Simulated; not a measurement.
# Si2Ni (Fm-3m): mode 4 T1u against volume, fitted and tested on a withheld row

System: Si2Ni (Fm-3m), 2 Si and 1 Ni in the cell. From the study “Phonons of Si2Ni (Fm-3m) against volume”.

Method: DFT PBEsol, scalar-relativistic, plane waves, PAW; PAW set soft_1. Settings shared by all rows: cutoff 420 eV. These are harmonic frequencies at zero temperature: anharmonic shifts, linewidths and thermal expansion are left out. The runs are without spin polarisation, although Ni often carries a moment. The PAW files were made for PBE; the program adapts parts of them to the functional of the run, but their partial waves stay those of PBE, an approximation that was not tested in this session. Only the zone centre was solved, so an instability at another wavevector cannot show here.

Each mode is tracked from rest by its pattern, and modes that stay within 0.3 cm⁻¹ of each other stand once; shape and atoms are relaxed in each cell where symmetry leaves them free; all runs use 16×16×16 k points and Methfessel-Paxton smearing of 0.2 eV.

Computed values, one withheld:

```
volume (Å³/atom)  mode 4 T1u (cm⁻¹)
          11.742              380.2
          12.003              365.5
          12.263              351.3
          12.524              337.3
          12.785              323.8
          12.916              317.2
          13.046              310.8
          13.307                  ?
          13.568              286.0
          13.829              274.2
```

**Question.** What mode 4 T1u should the row at volume = 13.307 Å³/atom hold? Fit a suitable law to the other rows.

**Law.** A mode obeys ln ω = const − γ ln V where its Grüneisen parameter γ is constant; over this range γ drifts, so a cubic in u = ln(V/12.916) is fitted. In symbols, ln ω = c0 + c1 u + c2 u² + c3 u³, with mode 4 T1u in cm⁻¹.

**Fit.** Least squares on 9 rows gives c0 = 5.7596, c1 = -2.0377, c2 = -1.4015 and c3 = 0.34224.

```
volume (Å³/atom)    ln ω  computed     fit  computed − fit
          11.742  5.9407     380.2  380.22           -0.02
          12.003  5.9013     365.5  365.52           -0.02
          12.263  5.8616     351.3  351.25            0.05
          12.524  5.8210     337.3  337.33           -0.03
          12.785  5.7801     323.8  323.83           -0.03
          12.916  5.7595     317.2  317.22           -0.02
          13.046  5.7391     310.8  310.77            0.03
          13.568  5.6560     286.0  285.97            0.03
          13.829  5.6139     274.2  274.24           -0.04
```

At u = 0 the slope gives γ = −c1 = 2.04, and γ changes by −2 c2 = 2.8 per unit of ln V.

**Prediction.** At volume = 13.307 Å³/atom, the fit gives ln ω = 5.6976, so the law predicts 298.15 cm⁻¹. The computed value is 298.1 cm⁻¹, within one unit of its last digit of the prediction. The row lies between fitted rows, so this is an interpolation.

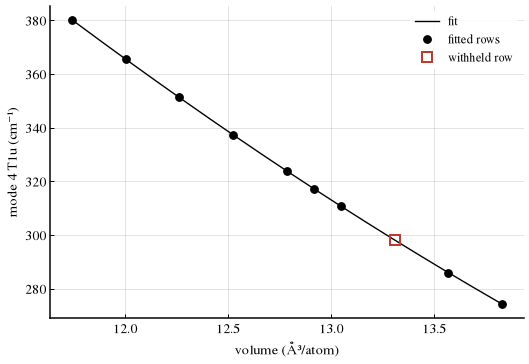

The rows, the fitted law and the withheld row.

Wall times in the study that this comes from, which may hold more runs than are used here (PBEsol, Si2Ni, 3 atoms, cutoff 420 eV), all on 4 threads of Arm Neoverse V1, shared host:

| run | k-mesh | runs | wall time |
| --- | --- | --- | --- |
| cell relaxation | 14×14×14 | 1 | 5.3 s |
| cell relaxation | 16×16×16 | 1 | 6.9 s |
| DFPT phonons | 16×16×16 | 10 | 19 to 21 s each |
| SCF | 16×16×16 | 9 | 1.7 to 2 s each |

[Logs are printed without paths, hosts, clocks, repeated set-up lines and the standing remarks that a program may print on its own settings, such as how far it seeks lower states.]

[Hosts, paths, dates, database ids (printed as entryN), source tags and the programs' standing remarks are cut or masked in the printed files.]
